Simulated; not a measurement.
**TiFe: how the settings move a single-point run**

How sensitive is a single-point run of TiFe to its settings? A reference run comes first, then one run with altered input.

Method: reference: DFT, PBE, PAW with the program's default frozen-core files, scalar-relativistic.

### Step 1. The starting structure

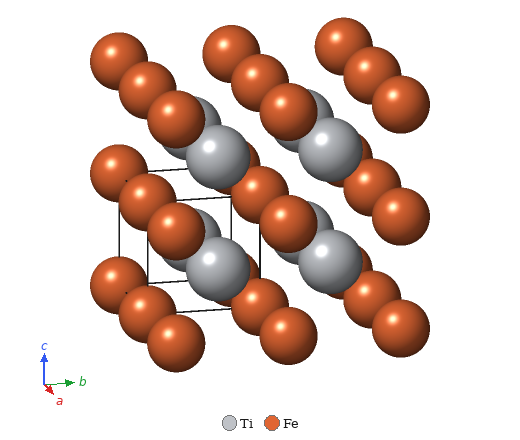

Start, viewed slightly off an axis; titanium light grey, iron orange. 2×2×2 cells are drawn. Atoms on the faces are drawn again on the opposite ones.

As a file:

```cif
data_structure
_symmetry_space_group_name_H-M 'P 1'
_symmetry_Int_Tables_number 1
_cell_length_a 2.9760
_cell_length_b 2.9760
_cell_length_c 2.9760
_cell_angle_alpha 90.000
_cell_angle_beta 90.000
_cell_angle_gamma 90.000
_cell_volume 26.36
loop_
_atom_site_label
_atom_site_type_symbol
_atom_site_fract_x
_atom_site_fract_y
_atom_site_fract_z
_atom_site_occupancy
Ti1 Ti 0.50000 0.50000 0.50000 1
Fe1 Fe 0.00000 0.00000 0.00000 1
```

### Step 2. The reference run

input.yaml

```yaml
crystal:
  lattice:
    - [2.976, 0.0, 0.0]
    - [0.0, 2.976, 0.0]
    - [0.0, 0.0, 2.976]
  atoms:
    - { symbol: Ti, position: [0.5, 0.5, 0.5] }
    - { symbol: Fe, position: [0.0, 0.0, 0.0], spin: 3.0, spin_axis: [1.0, 0.0, 0.0] }
magnetization:
  noncollinear: true
  spin_spiral: { q: [0.0, 0.0, 0.0] }
kpoints:
  mp_grid: { grid: [12, 12, 12] }
scf:
  occupations: { method: fermi_dirac, width: 0.05 }
  lower_state_search: "off"
hamiltonian:
  xc: pbe
  pseudopotentials: { kind: paw }
output:
  eigenvalues: false
```

On the command line:

```bash
$ dft run input.yaml --threads 2 --pin off --max-ram 5120MiB --backend cpu --events-out ev --progress --plain --runs-dir out
```

From the output:

```text
[...]
Basis set: ecut = 420 eV, 485 PW (Γ)
[...]
k-points: 84 of 1728
[...]
SCF iter   1: F=—  HF=-6980.916882 eV  |F-HF|=—  |Δ(HF+E_count)|=         —  Δρ=2.00e-1  dr2=4.82e0  dr2_m=2.42e0  ethr=3.10e-3  |M|=9.69e-1 ∫|m|=2.00e0 μB  |m|>n=0.0e0 m-floor=0.0e0 τ_xc=1.8e-15 mc-row=0.0e0  β_m=0.30  ⟨swp⟩=3.4  Hψ=9338  notcnv=0
preconditioner: auto → none  [metal: Δε(μ)=0.010 eV  Ē_g=4.528 eV  σ=0.050 eV  W_gap=0.05  n_scr=6 (ndim 8)  ℏωp=25.1 eV  f_vac=0.000  D(μ)=2.24/eV (n_scr^D=26)]
SCF iter   2: F=—  HF=-6983.613646 eV  |F-HF|=—  |Δ(HF+E_count)|=    2.70e0  Δρ=4.66e-1  dr2=6.27e1  dr2_m=2.34e0  ethr=3.10e-3  |M|=5.32e-1 ∫|m|=2.20e0 μB  |m|>n=0.0e0 m-floor=0.0e0 τ_xc=1.1e-10 mc-row=0.0e0  β_m=0.30  ⟨swp⟩=3.7  Hψ=7123  notcnv=0  defer=118
[...]
SCF iter  22: F=-6981.003804 eV  HF=-6981.003804 eV  |F-HF|=1.62e-10  |Δ(HF+E_count)|=  6.18e-11  Δρ=1.40e-6  dr2=2.17e-10  dr2_m=1.19e-10  ethr=1.77e-11  |M|=2.04e-6 ∫|m|=4.42e-5 μB  |m|>n=0.0e0 m-floor=0.0e0 τ_xc=2.9e-14 mc-row=0.0e0  β_m=0.95  ⟨swp⟩=1.0  Hψ
SCF iter  23: F=-6981.003804 eV  HF=-6981.003804 eV  |F-HF|=4.82e-11  |Δ(HF+E_count)|=  6.55e-11  Δρ=4.21e-7  dr2=4.94e-11  dr2_m=6.12e-13  ethr=1.00e-12  |M|=1.33e-7 ∫|m|=4.19e-6 μB  |m|>n=0.0e0 m-floor=0.0e0 τ_xc=1.9e-15 mc-row=0.0e0  ⟨swp⟩=1.0  Hψ=7760  not
[...]
SCF converged after 23 iterations
Magnetization: |M| = 0.0000 μB,  M = (+0.0000, -0.0000, +0.0000) μB
[...]
Free energy (F): -6981.003804 eV
[...]
E sigma→0 (E₀):  -6981.002038 eV
[...]
Fermi energy:    16.989457 eV
[...]
```

Wall time 34 s (2 threads of Arm Neoverse V1, shared host); peak memory 0.44 GiB.

### Step 3. Changing settings: starting moments, lock_directions true

input.yaml, as its differences from that of step 2:

```diff
@@ -7,3 +7,3 @@
     - { symbol: Ti, position: [0.5, 0.5, 0.5] }
-    - { symbol: Fe, position: [0.0, 0.0, 0.0], spin: 3.0, spin_axis: [1.0, 0.0, 0.0] }
+    - { symbol: Fe, position: [0.0, 0.0, 0.0], spin: 3.0, spin_axis: [0.5, 0.0, 0.8660254] }
 magnetization:
@@ -11,2 +11,3 @@
   spin_spiral: { q: [0.0, 0.0, 0.0] }
+  spin_locking: { lock_directions: true }
 kpoints:
```

On the command line:

```bash
$ dft run input.yaml --threads 2 --pin off --max-ram 5120MiB --backend cpu --events-out ev --progress --plain --runs-dir out
```

Standard output:

```text
Warning: magnetization.spin_spiral: disabling space-group detection — beside a Hubbard shell, its report or a lock it is not worked out which of the operations that keep the spiral keep those too, and one that does not would average them into another order's, and files of the run's orbitals state none, so no spatial operation reduces the k-mesh or symmetrises the density; of a planar spiral with no Hubbard correction or report and no files of its own orbitals, on a mesh that holds points beside their negatives, k and −k, whose spinors are each other's conjugates with the components exchanged, are solved as one point, and the moment along z is held at nought; crystal.symmetry.detect: false solves the whole mesh
settings of this run that can trade accuracy for cost: output.eigenvalues: false. Do not mix this run's numbers with those of runs without the same settings; the input reference describes each key
Engine: dft
Pseudopotentials: kind: paw
Pseudopotential: Ti, paw, valence charge 12, recommended cutoff 420 eV (normal)
Pseudopotential: Fe, paw, valence charge 16, recommended cutoff 420 eV (normal)
Functional definition: PBE
  parameter kappa = 0.804
  parameter beta = 0.06672455060314922
  exchange = pbe_x(kappa = kappa, mu = beta*pi^2/3)
  correlation = pbe_c(beta = beta)
Crystal: 2 atoms, lattice volume = 26.357 Å³
Basis set: ecut = 420 eV, 485 PW (Γ)
Bands: 36, of which v1, the nominal top of the filled ones, is band 28 counted from 1 (27 counted from 0)
Symmetry: 1 space group operations
k-points: 1728
Spin spiral: q = (0, 0, 0) of the reciprocal vectors; moments are told in the frame that turns with it, a site's in that at the site
Non-local potential: Ti, projectors of the file, l = 0: 3, l = 1: 2, l = 2: 3, l = 3: 1
Non-local potential: Fe, projectors of the file, l = 0: 3, l = 1: 2, l = 2: 3, l = 3: 1
PAW form: soft (Blöchl's): semilocal exchange-correlation on the pseudo side does not see the compensation charge
PAW one-centre angular grid: Ti, 590 points (default); XC on 64 Gauss nodes
PAW one-centre angular grid: Fe, 590 points (default); XC on 64 Gauss nodes
Initial density: superposition of atomic densities (chi_scale 0.1, normalization cell)
Starting moments: Σ|m| = 3 μB on 1 of 2 sites
Initial wavefunctions: pseudopotential atomic-orbital guess
Functional: x = pbe(κ = 0.804, μ = 0.2195149727645171), c = pbe(β = 0.06672455060314922)
SCF iter   1: F=-6976.912539 eV  HF=-6980.916879 eV  |F-HF|=4.00e0  |Δ(HF+E_count)|=         —  Δρ=1.73e-1  dr2=4.82e0  dr2_m=2.42e0  ethr=3.10e-3  |M|=9.69e-1 ∫|m|=2.00e0 μB  |m|>n=0.0e0 m-floor=0.0e0 τ_xc=1.3e-9 mc-row=0.0e0  β_m=0.30  ⟨swp⟩=3.3  Hψ=190379  notcnv=0
preconditioner: auto → none  [metal: Δε(μ)=0.010 eV  Ē_g=4.528 eV  σ=0.050 eV  W_gap=0.05  n_scr=6 (ndim 8)  ℏωp=25.1 eV  f_vac=0.000  D(μ)=2.24/eV (n_scr^D=26)]
SCF iter   2: F=-6924.332490 eV  HF=-6983.613846 eV  |F-HF|=5.93e1  |Δ(HF+E_count)|=    2.70e0  Δρ=4.66e-1  dr2=6.27e1  dr2_m=2.34e0  ethr=3.10e-3  |M|=5.32e-1 ∫|m|=2.20e0 μB  |m|>n=0.0e0 m-floor=0.0e0 τ_xc=2.8e-9 mc-row=0.0e0  β_m=0.12  ⟨swp⟩=3.7  Hψ=145810  notcnv=0  defer=2521  recentre
SCF iter   3: F=-6974.861936 eV  HF=-6981.043084 eV  |F-HF|=6.18e0  |Δ(HF+E_count)|=    2.57e0  Δρ=1.66e-1  dr2=6.88e0  dr2_m=2.22e0  ethr=3.10e-3  |M|=7.66e-1 ∫|m|=1.86e0 μB  |m|>n=0.0e0 m-floor=0.0e0 τ_xc=2.6e-9 mc-row=0.0e0  β_m=0.02  ⟨swp⟩=3.7  Hψ=143071  notcnv=0  defer=996
SCF iter   4: F=-6980.165119 eV  HF=-6980.639810 eV  |F-HF|=4.75e-1  |Δ(HF+E_count)|=   4.03e-1  Δρ=1.32e-1  dr2=8.98e-1  dr2_m=1.41e0  ethr=3.10e-3  |M|=7.71e-1 ∫|m|=2.08e0 μB  |m|>n=0.0e0 m-floor=0.0e0 τ_xc=2.3e-9 mc-row=0.0e0  β_m=0.05  ⟨swp⟩=2.1  Hψ=86641  notcnv=0  defer=2760
SCF iter   5: F=-6979.970155 eV  HF=-6980.773722 eV  |F-HF|=8.04e-1  |Δ(HF+E_count)|=   1.34e-1  Δρ=8.65e-2  dr2=1.04e0  dr2_m=6.03e-1  ethr=3.10e-3  |M|=6.28e-1 ∫|m|=2.13e0 μB  |m|>n=0.0e0 m-floor=0.0e0 τ_xc=2.4e-9 mc-row=0.0e0  β_m=0.10  ⟨swp⟩=2.4  Hψ=94682  notcnv=0  defer=2688
SCF iter   6: F=-6980.538572 eV  HF=-6980.925159 eV  |F-HF|=3.87e-1  |Δ(HF+E_count)|=   1.51e-1  Δρ=3.84e-2  dr2=4.24e-1  dr2_m=1.19e-1  ethr=3.10e-3  |M|=3.19e-1 ∫|m|=1.86e0 μB  |m|>n=0.0e0 m-floor=0.0e0 τ_xc=2.6e-9 mc-row=0.0e0  β_m=0.10  ⟨swp⟩=2.4  Hψ=97185  notcnv=0  defer=1965
SCF iter   7: F=-6980.768298 eV  HF=-6980.921894 eV  |F-HF|=1.54e-1  |Δ(HF+E_count)|=   3.27e-3  Δρ=3.58e-2  dr2=1.77e-1  dr2_m=1.03e-1  ethr=1.51e-3  |M|=2.42e-1 ∫|m|=1.77e0 μB  |m|>n=0.0e0 m-floor=0.0e0 τ_xc=2.7e-9 mc-row=0.0e0  β_m=0.26  ⟨swp⟩=2.1  Hψ=70775  notcnv=0  defer=1893
SCF iter   8: F=-6980.663359 eV  HF=-6980.944522 eV  |F-HF|=2.81e-1  |Δ(HF+E_count)|=   2.26e-2  Δρ=2.89e-2  dr2=3.02e-1  dr2_m=6.22e-2  ethr=6.32e-4  |M|=1.56e-1 ∫|m|=1.67e0 μB  |m|>n=0.0e0 m-floor=0.0e0 τ_xc=3.2e-9 mc-row=0.0e0  β_m=0.63  ⟨swp⟩=2.0  Hψ=68248  notcnv=0  defer=1893
SCF iter   9: F=-6980.895737 eV  HF=-6980.932325 eV  |F-HF|=3.66e-2  |Δ(HF+E_count)|=   1.22e-2  Δρ=3.01e-2  dr2=5.24e-2  dr2_m=7.29e-2  ethr=6.32e-4  |M|=1.54e-1 ∫|m|=1.61e0 μB  |m|>n=0.0e0 m-floor=0.0e0 τ_xc=3.5e-9 mc-row=0.0e0  β_m=0.19  ⟨swp⟩=2.1  Hψ=80067  notcnv=0  defer=1505
SCF iter  10: F=-6980.394484 eV  HF=-6980.968240 eV  |F-HF|=5.74e-1  |Δ(HF+E_count)|=   3.59e-2  Δρ=4.38e-2  dr2=6.11e-1  dr2_m=9.16e-2  ethr=1.87e-4  |M|=1.25e-1 ∫|m|=1.42e0 μB  |m|>n=0.0e0 m-floor=0.0e0 τ_xc=5.2e-9 mc-row=0.0e0  β_m=0.91  ⟨swp⟩=3.1  Hψ=130981  notcnv=0  defer=779  recentre
SCF iter  11: F=-6980.863813 eV  HF=-6980.944819 eV  |F-HF|=8.10e-2  |Δ(HF+E_count)|=   2.34e-2  Δρ=2.82e-2  dr2=9.80e-2  dr2_m=6.41e-2  ethr=1.87e-4  |M|=1.11e-1 ∫|m|=1.41e0 μB  |m|>n=0.0e0 m-floor=0.0e0 τ_xc=3.5e-9 mc-row=0.0e0  β_m=0.15  ⟨swp⟩=2.8  Hψ=110949  notcnv=0  defer=815
SCF iter  12: F=-6980.947428 eV  HF=-6980.948992 eV  |F-HF|=1.56e-3  |Δ(HF+E_count)|=   4.17e-3  Δρ=3.18e-2  dr2=1.78e-2  dr2_m=8.14e-2  ethr=1.87e-4  |M|=9.79e-2 ∫|m|=1.26e0 μB  |m|>n=0.0e0 m-floor=0.0e0 τ_xc=3.5e-9 mc-row=0.0e0  β_m=0.05  ⟨swp⟩=2.1  Hψ=93491  notcnv=0  defer=847
SCF iter  13: F=-6980.782753 eV  HF=-6980.969666 eV  |F-HF|=1.87e-1  |Δ(HF+E_count)|=   2.07e-2  Δρ=3.06e-2  dr2=2.15e-1  dr2_m=7.55e-2  ethr=6.36e-5  |M|=8.96e-2 ∫|m|=1.09e0 μB  |m|>n=0.0e0 m-floor=0.0e0 τ_xc=4.7e-9 mc-row=0.0e0  β_m=0.04  ⟨swp⟩=2.1  Hψ=95568  notcnv=0  defer=877  recentre
SCF iter  14: F=-6980.795560 eV  HF=-6980.971797 eV  |F-HF|=1.76e-1  |Δ(HF+E_count)|=   2.13e-3  Δρ=2.99e-2  dr2=2.05e-1  dr2_m=7.19e-2  ethr=6.36e-5  |M|=8.00e-2 ∫|m|=1.09e0 μB  |m|>n=0.0e0 m-floor=0.0e0 τ_xc=1.2e-8 mc-row=0.0e0  β_m=0.08  ⟨swp⟩=1.8  Hψ=68381  notcnv=0  defer=877
SCF iter  15: F=-6980.970172 eV  HF=-6980.976835 eV  |F-HF|=6.66e-3  |Δ(HF+E_count)|=   5.04e-3  Δρ=1.21e-2  dr2=1.82e-2  dr2_m=1.19e-2  ethr=6.36e-5  |M|=6.76e-3 ∫|m|=8.09e-1 μB  |m|>n=0.0e0 m-floor=0.0e0 τ_xc=5.0e-9 mc-row=0.0e0  β_m=0.25  ⟨swp⟩=2.5  Hψ=125827  notcnv=0  defer=805
SCF iter  16: F=-6980.984989 eV  HF=-6980.998139 eV  |F-HF|=1.31e-2  |Δ(HF+E_count)|=   2.13e-2  Δρ=7.22e-3  dr2=1.66e-2  dr2_m=2.89e-3  ethr=6.36e-5  |M|=1.52e-3 ∫|m|=3.47e-1 μB  |m|>n=0.0e0 m-floor=0.0e0 τ_xc=3.0e-9 mc-row=0.0e0  β_m=0.63  ⟨swp⟩=2.1  Hψ=106406  notcnv=0  defer=611
SCF iter  17: F=-6981.001278 eV  HF=-6981.003044 eV  |F-HF|=1.77e-3  |Δ(HF+E_count)|=   4.91e-3  Δρ=3.36e-3  dr2=2.55e-3  dr2_m=2.19e-4  ethr=5.91e-5  |M|=4.28e-3 ∫|m|=9.60e-2 μB  |m|>n=0.0e0 m-floor=0.0e0 τ_xc=8.5e-10 mc-row=0.0e0  β_m=0.81  ⟨swp⟩=2.0  Hψ=95738  notcnv=0  defer=611
SCF iter  18: F=-6981.003401 eV  HF=-6981.003560 eV  |F-HF|=1.59e-4  |Δ(HF+E_count)|=   5.16e-4  Δρ=1.24e-3  dr2=2.26e-4  dr2_m=1.24e-4  ethr=9.11e-6  |M|=2.35e-3 ∫|m|=7.62e-2 μB  |m|>n=0.0e0 m-floor=0.0e0 τ_xc=2.9e-10 mc-row=0.0e0  β_m=0.88  ⟨swp⟩=2.0  Hψ=73034  notcnv=0  defer=611
SCF iter  19: F=-6981.003765 eV  HF=-6981.003786 eV  |F-HF|=2.14e-5  |Δ(HF+E_count)|=   2.26e-4  Δρ=3.95e-4  dr2=3.48e-5  dr2_m=7.78e-6  ethr=8.06e-7  |M|=6.53e-4 ∫|m|=2.23e-2 μB  |m|>n=0.0e0 m-floor=0.0e0 τ_xc=5.1e-11 mc-row=0.0e0  β_m=0.72  ⟨swp⟩=2.0  Hψ=82627  notcnv=0  defer=611
SCF iter  20: F=-6981.003800 eV  HF=-6981.003803 eV  |F-HF|=3.03e-6  |Δ(HF+E_count)|=   1.73e-5  Δρ=1.53e-4  dr2=4.52e-6  dr2_m=1.88e-6  ethr=1.24e-7  |M|=1.42e-4 ∫|m|=1.67e-3 μB  |m|>n=0.0e0 m-floor=0.0e0 τ_xc=1.7e-12 mc-row=0.0e0  β_m=0.85  ⟨swp⟩=2.9  Hψ=116577  notcnv=0  defer=587
SCF iter  21: F=-6981.003803 eV  HF=-6981.003803 eV  |F-HF|=1.68e-8  |Δ(HF+E_count)|=   1.18e-7  Δρ=5.85e-5  dr2=9.54e-8  dr2_m=2.76e-7  ethr=3.57e-10  |M|=1.01e-4 ∫|m|=2.78e-3 μB  |m|>n=0.0e0 m-floor=0.0e0 τ_xc=9.0e-13 mc-row=0.0e0  β_m=0.91  ⟨swp⟩=2.0  Hψ=185919  notcnv=0
iter 22 did not close the SCF: its close was put off for a magnetic moment that had not settled (scf_convergence_deferred on its scf_iter line)
SCF iter  22: F=-6981.003804 eV  HF=-6981.003804 eV  |F-HF|=3.68e-8  |Δ(HF+E_count)|=   3.50e-7  Δρ=1.45e-5  dr2=4.45e-8  dr2_m=1.62e-9  ethr=3.41e-10  |M|=9.62e-6 ∫|m|=9.49e-5 μB  |m|>n=0.0e0 m-floor=0.0e0 τ_xc=7.6e-14 mc-row=0.0e0  β_m=0.90  ⟨swp⟩=3.0  Hψ=137746  notcnv=0
iter 23 did not close the SCF: its close was put off for a magnetic moment that had not settled (scf_convergence_deferred on its scf_iter line)
SCF iter  23: F=-6981.003804 eV  HF=-6981.003804 eV  |F-HF|=5.91e-9  |Δ(HF+E_count)|=   8.53e-9  Δρ=1.86e-5  dr2=1.27e-10  dr2_m=2.79e-8  ethr=1.59e-10  |M|=1.98e-5 ∫|m|=1.04e-4 μB  |m|>n=0.0e0 m-floor=0.0e0 τ_xc=1.4e-14 mc-row=0.0e0  β_m=0.83  ⟨swp⟩=1.0  Hψ=148988  notcnv=0
iter 24 did not close the SCF: its close was put off for a magnetic moment that had not settled (scf_convergence_deferred on its scf_iter line)
SCF iter  24: F=-6981.003804 eV  HF=-6981.003804 eV  |F-HF|=5.37e-10  |Δ(HF+E_count)|=   1.09e-8  Δρ=6.16e-6  dr2=1.47e-10  dr2_m=3.06e-9  ethr=1.00e-12  |M|=7.49e-6 ∫|m|=2.95e-4 μB  |m|>n=0.0e0 m-floor=0.0e0 τ_xc=7.0e-15 mc-row=0.0e0  β_m=0.81  ⟨swp⟩=1.0  Hψ=181713  notcnv=0
iter 25 did not close the SCF: its close was put off for a magnetic moment that had not settled (scf_convergence_deferred on its scf_iter line)
SCF iter  25: F=-6981.003804 eV  HF=-6981.003804 eV  |F-HF|=2.64e-10  |Δ(HF+E_count)|=   1.82e-9  Δρ=4.03e-6  dr2=1.02e-11  dr2_m=1.31e-9  ethr=1.00e-12  |M|=4.55e-6 ∫|m|=1.95e-4 μB  |m|>n=0.0e0 m-floor=0.0e0 τ_xc=3.1e-15 mc-row=0.0e0  β_m=0.90  ⟨swp⟩=1.0  Hψ=168997  notcnv=0
iter 26 did not close the SCF: its close was put off for a magnetic moment that had not settled (scf_convergence_deferred on its scf_iter line)
SCF iter  26: F=-6981.003804 eV  HF=-6981.003804 eV  |F-HF|=3.82e-11  |Δ(HF+E_count)|=  9.02e-10  Δρ=2.35e-6  dr2=5.72e-11  dr2_m=4.44e-10  ethr=1.00e-12  |M|=2.47e-6 ∫|m|=1.15e-4 μB  |m|>n=0.0e0 m-floor=0.0e0 τ_xc=1.3e-15 mc-row=0.0e0  β_m=0.75  ⟨swp⟩=1.0  Hψ=152209  notcnv=0
iter 27 did not close the SCF: its close was put off for a magnetic moment that had not settled (scf_convergence_deferred on its scf_iter line)
SCF iter  27: F=-6981.003804 eV  HF=-6981.003804 eV  |F-HF|=4.82e-11  |Δ(HF+E_count)|=  2.19e-10  Δρ=1.67e-6  dr2=8.75e-13  dr2_m=2.25e-10  ethr=1.00e-12  |M|=1.70e-6 ∫|m|=8.36e-5 μB  |m|>n=0.0e0 m-floor=0.0e0 τ_xc=7.2e-16 mc-row=0.0e0  β_m=0.83  ⟨swp⟩=1.0  Hψ=149775  notcnv=0
iter 28 did not close the SCF: its close was put off for a magnetic moment that had not settled (scf_convergence_deferred on its scf_iter line)
SCF iter  28: F=-6981.003804 eV  HF=-6981.003804 eV  |F-HF|=2.27e-11  |Δ(HF+E_count)|=  1.31e-10  Δρ=1.15e-6  dr2=4.49e-13  dr2_m=1.07e-10  ethr=1.00e-12  |M|=1.16e-6 ∫|m|=5.75e-5 μB  |m|>n=0.0e0 m-floor=0.0e0 τ_xc=2.7e-16 mc-row=0.0e0  β_m=0.85  ⟨swp⟩=1.0  Hψ=143907  notcnv=0
SCF iter  29: F=-6981.003804 eV  HF=-6981.003804 eV  |F-HF|=5.46e-12  |Δ(HF+E_count)|=  9.37e-11  Δρ=5.13e-7  dr2=2.11e-13  dr2_m=2.12e-11  ethr=1.00e-12  |M|=5.20e-7 ∫|m|=2.57e-5 μB  |m|>n=0.0e0 m-floor=0.0e0 τ_xc=8.8e-17 mc-row=0.0e0  ⟨swp⟩=1.0  Hψ=150418  notcnv=0
WARN: the starting moments were not kept: the SCF closed with an absolute magnetisation of 2.5e-5 μB, where they sum to 3 μB in size (1 site). That is at most 0.1 of that sum. Measured as dr2_m measures the in/out step, that magnetisation stands 3.6e-10 eV from none, at or under the dr2_threshold of 1.0e-7 eV: it is no larger than a step whose dr2_m would equal this threshold. The system may hold no moment; this SCF shows only that its start led to no more than that. To try another start: raise the starting moments (crystal.atoms[].spin, magnetization.per_species, magnetization.initial_magnetization, or on a non-collinear deck that types none of these the spinor_matrix: blocks that start its atoms; where the total moment is fixed, keep their sum and leave initial_magnetization as it is; typed ones take the place of any that the run laid by itself, positive ones on a crystal's lanthanoids without a Hubbard term where scf.initial_density.shell_occupations: [] is typed) or, if the notice of its spin-set hold's release reads "site moments contracting" or "site moments show no strong build", lengthen the hold (scf.mixing.spin_hold: { on: { confirm: 4 } }). Each may lead to a state that holds a moment.
SCF 1 converged in 29 iterations: F = -6981.003804 eV  dr2 = 2.11e-13
SCF converged after 29 iterations
Stability not checked: this state was not tested for a lower state beside it, because a magnetisation constraint still acts at the end of the SCF (magnetization_constraint; see scf.lower_state_search)
Magnetization: |M| = 0.0000 μB,  M = (+0.0000, +0.0000, +0.0000) μB
Absolute magnetization: 0.0000 μB (∫|m|, with the PAW one-centre terms)
  site 0: m = (-0.0000, -0.0000, -0.0000) μB, |m| = 0.0000 μB  (R = 1.06 Å)
  site 1: m = (+0.0000, +0.0000, +0.0000) μB, |m| = 0.0000 μB  (R = 1.06 Å)
--- Magnetisation constraints (ε_frz = 1.0e-4 eV) ---
  site  kind           target                            achieved (μB)             |Δ|max (μB)  g (eV/μB)                       λ_eff  esc  ok   flags
  1     per_site_axis  ê (+0.500, +0.000, +0.866) ≥0.00  (+0.000, +0.000, +0.000)  1.54e-10     (-3.0e-10, +3.1e-10, +1.7e-10)  1.000  0    yes
Free energy (F): -6981.003804 eV
Harris-Foulkes:  -6981.003804 eV  (|F-HF|=5.46e-12)
Internal energy: -6981.000272 eV  (E = F + TS)
E sigma→0 (E₀):  -6981.002038 eV
Entropy (-TS):   -0.003531 eV (-1.766 meV/atom)
Fermi energy:    16.989457 eV
--- Per-component energies (eV) ---
  E_band       = -353.978568
  E_kinetic    = 628.367113
  E_local      = -2961.342886  (includes V_loc(G=0)·N_el)
  E_nonlocal   = 221.099596
  E_hartree    = 1250.888491
  E_xc         = -217.234429
  E_vxc        = -276.271997  (∫ρ·V_xc dr)
  E_paw        = -2412.068852  (= ΣΔE_a)
  E_vpaw       = -467.608242  (= ΣTr[D̂ρ^β])
  E_aug_tail   = 0.000892  (compensation charges beyond the density's cutoff)
  E_constr_dc  = 0.000000  (∫m·b dr)
  E_ewald      = -3490.710198
  E_smearing   = -0.003531  (= −TS)
  E_closure    = 0.000000  (closes the sum)
  E_penalty    = 0.000000  (constraint; not in F)
  Σ components = -6981.003804   (vs F -6981.003804, Δ=0.00e0)
settings of this run that can trade accuracy for cost: output.eigenvalues: false. Do not mix this run's numbers with those of runs without the same settings; the input reference describes each key
```

It took 14 min on 2 threads of Arm Neoverse V1, shared host; peak memory 2.7 GiB.

With the changed spin start the energy stays within 0.5 meV/atom: no moment survives, so both runs end on the same non-magnetic state.

### Step 4. Comparison

| run | ending | energy change | gap (eV) | cycles | time |
| --- | --- | --- | --- | --- | --- |
| reference | converged | 0 | 0.00 | 23 | 34 s |
| 1: starting moments, lock_directions true | converged | 0.0 meV/atom | 0.00 | 29 | 14 min |

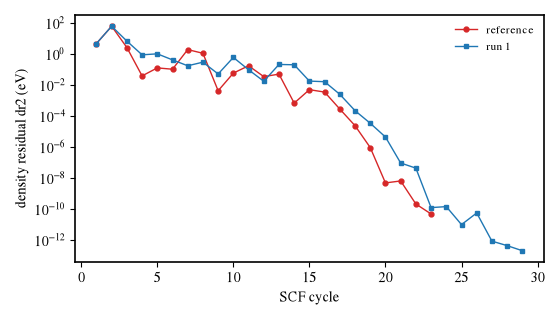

Residual by cycle in the longest SCF loop of each run; runs are numbered as in the table.

What this shows: With the changed spin start the energy stays within 0.5 meV/atom: no moment survives, so both runs end on the same non-magnetic state.
